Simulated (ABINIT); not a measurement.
**Elastic calculation, with input and output: Sb (part 1 of 2)**

The run: elastic calculation of Sb (I4/mmm, 1 atom in the cell). Method and program: Kohn-Sham DFT of a periodic cell, PBEsol, PseudoDojo NC SR PBEsol v0.4.1 standard, no spin polarisation (ABINIT 10.8.3).

The structure derives from a Materials Project entry.

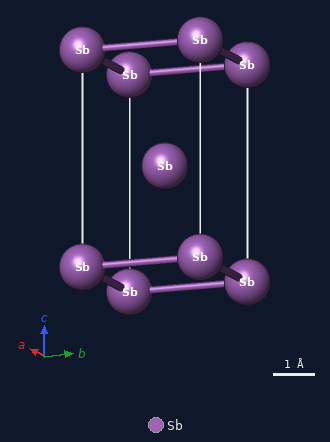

**Figure 1.** The structure as given in the input (ball-and-stick view of the cell 2 times as large as that of the calculation, set on its symmetry axes, seen at an oblique angle). An atom can appear more than once, as a periodic image.

The input
```
# Datasets
ndtset 2

# Pseudopotentials
pp_dirpath "./"
pseudos "Sb.upf"

# Structure
acell 6.6334918424 6.6334918424 6.6334918424
rprim
    -0.4444824686     0.4444824686     0.7777343185
     0.4444824686    -0.4444824686     0.7777343185
     0.4444824686     0.4444824686    -0.7777343185
ntypat 1
znucl 51
natom 1
typat 1
chkprim 0
chksymtnons 0
tolsym 1.0e-6
xred
            0.0            0.0            0.0

# Plane-wave basis
ecut 40.0
ecutsm 0.5

# k points
ngkpt 8 8 8
nshiftk 1
shiftk 0.0 0.0 0.0

# Exchange and correlation
ixc -116133

# Bands and occupations
nband 16
occopt 3
tsmear 0.05 eV

# SCF cycle
nstep 80

# Output
prteig 0
prtebands 0
prtwf 0
prtden 0
prtpot 0

# Dataset 1: ground state
kptopt1 1
tolvrs1 1.0e-15
prtwf1 1
tolwfr1 1.0e-14
nbdbuf1 4
nline1 6

# Dataset 2: response at q = 0 to atomic displacements, strain
rfphon2 1
rfstrs2 3
rfatpol2 1 1
rfdir2 1 1 1
getwfk2 1
kptopt2 2
nqpt2 1
qpt2 0.0 0.0 0.0
tolvrs2 1.0e-8
```

File mrgddb.in
```
merged_DDB
Sb
2
runo_DS1_DDB
runo_DS2_DDB
```

File anaddb.abi
```
ddb_filepath "merged_DDB"
output_file "anaddb.abo"
outdata_prefix "ana"
asr 1
chneut 0
dipdip 0
dieflag 0
enunit 0
elaflag 3
instrflag 1
eivec 1
nph1l 1
qph1l 0.0 0.0 0.0 1.0
```

Hardware: 4 threads of Intel Xeon (Granite Rapids), 32 GiB of memory available, shared host.

Launched with:
```bash
mpirun --bind-to none -np 4 abinit run.abi > log 2>&1
mrgddb < mrgddb.in > mrgddb.log 2>&1
anaddb anaddb.abi > anaddb.log 2>&1
```

What the program printed
```
.Version 10.8.3 of ABINIT
 DATASET    1 : space group I4/m m m (#139); Bravais tI (body-center tetrag.)
================================================================================
 Values of the parameters that define the memory need for DATASET  1.
     intxc =       0    ionmov =       0      iscf =       7    lmnmax =       6
     lnmax =       6     mgfft =      40  mpssoang =       3    mqgrid =    3001
     natom =       1  nloc_mem =       1    nspden =       1   nspinor =       1
    nsppol =       1      nsym =      16    n1xccc =    2501    ntypat =       1
    occopt =       3   xclevel =       2
       mpw =        2203          nfft =       64000          nkpt =          59
================================================================================
================================================================================

 DATASET    2 : space group I4/m m m (#139); Bravais tI (body-center tetrag.)
================================================================================
 Values of the parameters that define the memory need for DATASET  2 (RF).
     intxc =       0      iscf =       7    lmnmax =       6     lnmax =       6
     mgfft =      40  mpssoang =       3    mqgrid =    3001     natom =       1
  nloc_mem =       1    nspden =       1   nspinor =       1    nsppol =       1
      nsym =      16    n1xccc =    2501    ntypat =       1    occopt =       3
   xclevel =       2
      nfft =       64000          nkpt =         260
================================================================================
================================================================================

--------------------------------------------------------------------------------
------------- Echo of variables that govern the present computation ------------
--------------------------------------------------------------------------------
 -outvars: echo values of preprocessed input variables --------
            acell      6.6334918424E+00  6.6334918424E+00  6.6334918424E+00 Bohr
              amu      1.21753000E+02
          chkprim           0
      chksymtnons           0
             ecut      4.00000000E+01 Hartree
           ecutsm      5.00000000E-01 Hartree
           getwfk1          0
           getwfk2          1
                       outvar_i_n : Printing only first  50 k-points.
              ixc     -116133
           jdtset        1    2
                       outvar_i_n : Printing only first  50 k-points.
           kptopt1          1
           kptopt2          2
         kptrlatt        8    0    0      0    8    0      0    0    8
          kptrlen      4.71755333E+01
            natom           1
            nband1         16
            nband2         16
           nbdbuf1          4
           nbdbuf2          2
           ndtset           2
            ngfft          40      40      40
             nkpt1         59
             nkpt2        260
            nline1          6
            nline2          4
             nqpt1          0
             nqpt2          1
            nstep          80
             nsym          16
           ntypat           1
                       prtocc : prtvol=0, do not print more k-points.
                       prtocc : prtvol=0, do not print more k-points.
           occopt           3
        optdriver1          0
        optdriver2          1
           prtden           0
        prtebands           0
           prteig           0
            prtwf1          1
            prtwf2          0
           rfphon1          0
           rfphon2          1
           rfstrs1          0
           rfstrs2          3
            rprim     -4.4448246860E-01  4.4448246860E-01  7.7773431850E-01
                       4.4448246860E-01 -4.4448246860E-01  7.7773431850E-01
                       4.4448246860E-01  4.4448246860E-01 -7.7773431850E-01
          spgroup         139
           tolsym      1.00000000E-06
           tolvrs1     1.00000000E-15
           tolvrs2     1.00000000E-08
           tolwfr1     1.00000000E-14
           tolwfr2     0.00000000E+00
           tsmear      1.83746611E-03 Hartree
            typat      1
                       outvars : Printing only first  50 k-points.
            znucl       51.00000

================================================================================

 chkinp: Checking input parameters for consistency, jdtset=   1.

 chkinp: Checking input parameters for consistency, jdtset=   2.

================================================================================
== DATASET  1 ==================================================================

--- !DatasetInfo
iteration_state: {dtset: 1, }
dimensions: {natom: 1, nkpt: 59, mband: 16, nsppol: 1, nspinor: 1, nspden: 1, mpw: 2203, }
cutoff_energies: {ecut:  40.0, pawecutdg:  -1.0, }
electrons: {nelect:   1.50000000E+01, charge:   0.00000000E+00, occopt:   3.00000000E+00, tsmear:   1.83746611E-03, }
meta: {optdriver: 0, ionmov: 0, optcell: 0, iscf: 7, paral_kgb: 0, }
...

 Real(R)+Recip(G) space primitive vectors, cartesian coordinates (Bohr,Bohr^-1):
 R(1)= -2.9484708  2.9484708  5.1590943  G(1)=  0.0000000  0.1695794  0.0969162
 R(2)=  2.9484708 -2.9484708  5.1590943  G(2)=  0.1695794  0.0000000  0.0969162
 R(3)=  2.9484708  2.9484708 -5.1590943  G(3)=  0.1695794  0.1695794  0.0000000
 Unit cell volume ucvol=  1.7940194E+02 bohr^3
 Angles (23,13,12)=  1.27219536E+02  1.27219536E+02  7.78928054E+01 degrees

 getcut: wavevector=  0.0000  0.0000  0.0000  ngfft=  40  40  40
         ecut(hartree)=     40.000   => boxcut(ratio)=   2.11809

--- Pseudopotential description ------------------------------------------------
- pspini: atom type   1  psp file is ./Sb.upf
  51.00000  15.00000  180301                  znucl, zion, pspdat
12 -116133 2 -1 1434                          pspcod,pspxc,lmax,lloc,mmax
     nproj     2     2     2

   3.95346149E+02                                ecore*ucvol(ha*bohr**3)
--------------------------------------------------------------------------------

================================================================================

--- !BeginCycle
iteration_state: {dtset: 1, }
solver: {iscf: 7, nstep: 80, nline: 6, wfoptalg: 0, }
tolerances: {tolwfr: 1.00E-14, tolvrs: 1.00E-15, }
...

     iter   Etot(hartree)      deltaE(h)  residm     vres2
 ETOT  1  -90.753804489773    -9.075E+01 5.035E-02 3.355E+00
 ETOT  2  -90.773696100565    -1.989E-02 3.668E-05 1.179E-01
 ETOT  3  -90.773714729122    -1.863E-05 5.401E-05 2.095E-03
 ETOT  4  -90.773715009048    -2.799E-07 4.119E-05 1.967E-05
 ETOT  5  -90.773715010362    -1.314E-09 5.447E-06 5.615E-07
 ETOT  6  -90.773715010392    -2.983E-11 1.260E-06 6.969E-09
 ETOT  7  -90.773715010391     6.963E-13 1.382E-07 7.029E-11
 ETOT  8  -90.773715010391     4.974E-13 2.612E-08 8.724E-13
 ETOT  9  -90.773715010394    -3.325E-12 2.835E-09 4.961E-15
 ETOT 10  -90.773715010392     2.316E-12 5.415E-10 6.564E-17
 ETOT 11  -90.773715010391     5.116E-13 5.890E-11 1.320E-18
 ETOT 12  -90.773715010391    -1.705E-13 1.135E-11 1.057E-20
 ETOT 13  -90.773715010391    -1.279E-13 1.233E-12 2.823E-22
 ETOT 14  -90.773715010392    -9.095E-13 2.391E-13 5.841E-21
 ETOT 15  -90.773715010392     4.974E-13 2.593E-14 6.512E-21
 ETOT 16  -90.773715010392    -2.984E-13 8.041E-15 2.867E-20

 At SCF step   16  max residual=  8.04E-15 < tolwfr=  1.00E-14 AND vres2   =  2.87E-20 < tolvrs=  1.00E-15 =>converged.

 Cartesian components of stress tensor (hartree/bohr^3)
  sigma(1 1)=  9.51852891E-06  sigma(3 2)=  0.00000000E+00
  sigma(2 2)=  9.51852891E-06  sigma(3 1)=  0.00000000E+00
  sigma(3 3)= -3.44016731E-06  sigma(2 1)=  0.00000000E+00

--- !ResultsGS
iteration_state: {dtset: 1, }
comment   : Summary of ground state results
lattice_vectors:
- [ -2.9484708,   2.9484708,   5.1590943, ]
- [  2.9484708,  -2.9484708,   5.1590943, ]
- [  2.9484708,   2.9484708,  -5.1590943, ]
lattice_lengths: [   6.63349,    6.63349,    6.63349, ]
lattice_angles: [127.220, 127.220,  77.893, ] # degrees, (23, 13, 12)
lattice_volume:   1.7940194E+02
convergence: {deltae: -2.984E-13, res2:  2.867E-20, residm:  8.041E-15, diffor: null, }
etotal    :  -9.07737150E+01
entropy   :   0.00000000E+00
fermie    :   3.09899396E-01
cartesian_stress_tensor: # hartree/bohr^3
- [  9.51852891E-06,   0.00000000E+00,   0.00000000E+00, ]
- [  0.00000000E+00,   9.51852891E-06,   0.00000000E+00, ]
- [  0.00000000E+00,   0.00000000E+00,  -3.44016731E-06, ]
pressure_GPa:  -1.5296E-01
xred      :
- [  0.0000E+00,   0.0000E+00,   0.0000E+00, Sb]
cartesian_forces: # hartree/bohr
- [ -0.00000000E+00,  -0.00000000E+00,  -0.00000000E+00, ]
force_length_stats: {min:   0.00000000E+00, max:   0.00000000E+00, mean:   0.00000000E+00, }
...

 Integrated electronic density in atomic spheres:
 ------------------------------------------------
 Atom  Sphere_radius  Integrated_density
    1        2.00000         11.19140545
================================================================================

 ----iterations are completed or convergence reached----

 Mean square residual over all n,k,spin=   13.761E-16; max=  80.408E-16
 reduced coordinates (array xred) for    1 atoms
       0.000000000000      0.000000000000      0.000000000000
 rms dE/dt=  0.0000E+00; max dE/dt=  0.0000E+00; dE/dt below (all hartree)
    1       0.000000000000      0.000000000000      0.000000000000

 cartesian coordinates (angstrom) at end:
    1      0.00000000000000     0.00000000000000     0.00000000000000

 cartesian forces (hartree/bohr) at end:
    1     -0.00000000000000    -0.00000000000000    -0.00000000000000
 frms,max,avg= 0.0000000E+00 0.0000000E+00   0.000E+00  0.000E+00  0.000E+00 h/b

 cartesian forces (eV/Angstrom) at end:
    1     -0.00000000000000    -0.00000000000000    -0.00000000000000
 frms,max,avg= 0.0000000E+00 0.0000000E+00   0.000E+00  0.000E+00  0.000E+00 e/A
 length scales=  6.633491842400  6.633491842400  6.633491842400 bohr
              =  3.510292709328  3.510292709328  3.510292709328 angstroms
 Fermi (or HOMO) energy (hartree) =   0.30990   Average Vxc (hartree)=  -0.40781
 Eigenvalues (hartree) for nkpt=  59  k points:
 kpt#   1, nband= 16, wtk=  0.00195, kpt=  0.0000  0.0000  0.0000 (reduced coord)
  -0.77480   -0.77232   -0.77084   -0.77084   -0.76919   -0.17810    0.47064    0.50645
   0.50645    0.66963    0.69993    0.70705    0.72647    0.72647    0.73218    0.75793
      occupation numbers for kpt#   1
   2.00000    2.00000    2.00000    2.00000    2.00000    2.00000    0.00000    0.00000
   0.00000    0.00000    0.00000    0.00000    0.00000    0.00000    0.00000    0.00000
 prteigrs : prtvol=0 or 1, do not print more k-points.

--- !EnergyTerms
iteration_state     : {dtset: 1, }
comment             : Components of total free energy in Hartree
kinetic             :  5.32039039411230E+01
hartree             :  1.96116431166782E+01
xc                  : -2.25142309693352E+01
Ewald energy        : -5.75066323232646E+01
psp_core            :  2.20368942609638E+00
local_psp           : -6.65887617427890E+01
non_local_psp       : -1.91830045488318E+01
internal            : -9.07733931003231E+01
'-kT*entropy'       : -3.21910068954308E-04
total_energy        : -9.07737150103920E+01
total_energy_eV     : -2.47007862013038E+03
band_energy         : -7.18601326083630E+00
...

 Cartesian components of stress tensor (hartree/bohr^3)
  sigma(1 1)=  9.51852891E-06  sigma(3 2)=  0.00000000E+00
  sigma(2 2)=  9.51852891E-06  sigma(3 1)=  0.00000000E+00
  sigma(3 3)= -3.44016731E-06  sigma(2 1)=  0.00000000E+00

-Cartesian components of stress tensor (GPa)         [Pressure= -1.5296E-01 GPa]
- sigma(1 1)=  2.80044789E-01  sigma(3 2)=  0.00000000E+00
- sigma(2 2)=  2.80044789E-01  sigma(3 1)=  0.00000000E+00
- sigma(3 3)= -1.01213217E-01  sigma(2 1)=  0.00000000E+00

================================================================================
== DATASET  2 ==================================================================

--- !DatasetInfo
iteration_state: {dtset: 2, }
dimensions: {natom: 1, nkpt: 260, mband: 16, nsppol: 1, nspinor: 1, nspden: 1, mpw: 2203, }
cutoff_energies: {ecut:  40.0, pawecutdg:  -1.0, }
electrons: {nelect:   1.50000000E+01, charge:   0.00000000E+00, occopt:   3.00000000E+00, tsmear:   1.83746611E-03, }
meta: {optdriver: 1, rfphon: 1, rfstrs: 3, }
...

 mkfilename : getwfk/=0, take file _WFK from output of DATASET   1.

 Real(R)+Recip(G) space primitive vectors, cartesian coordinates (Bohr,Bohr^-1):
 R(1)= -2.9484708  2.9484708  5.1590943  G(1)=  0.0000000  0.1695794  0.0969162
 R(2)=  2.9484708 -2.9484708  5.1590943  G(2)=  0.1695794  0.0000000  0.0969162
 R(3)=  2.9484708  2.9484708 -5.1590943  G(3)=  0.1695794  0.1695794  0.0000000
 Unit cell volume ucvol=  1.7940194E+02 bohr^3
 Angles (23,13,12)=  1.27219536E+02  1.27219536E+02  7.78928054E+01 degrees
 setup1 : take into account q-point for computing boxcut.

 getcut: wavevector=  0.0000  0.0000  0.0000  ngfft=  40  40  40
         ecut(hartree)=     40.000   => boxcut(ratio)=   2.11809
--------------------------------------------------------------------------------

 symkchk : k-point set has full space-group symmetry.

 ==>  initialize data related to q vector <==
```
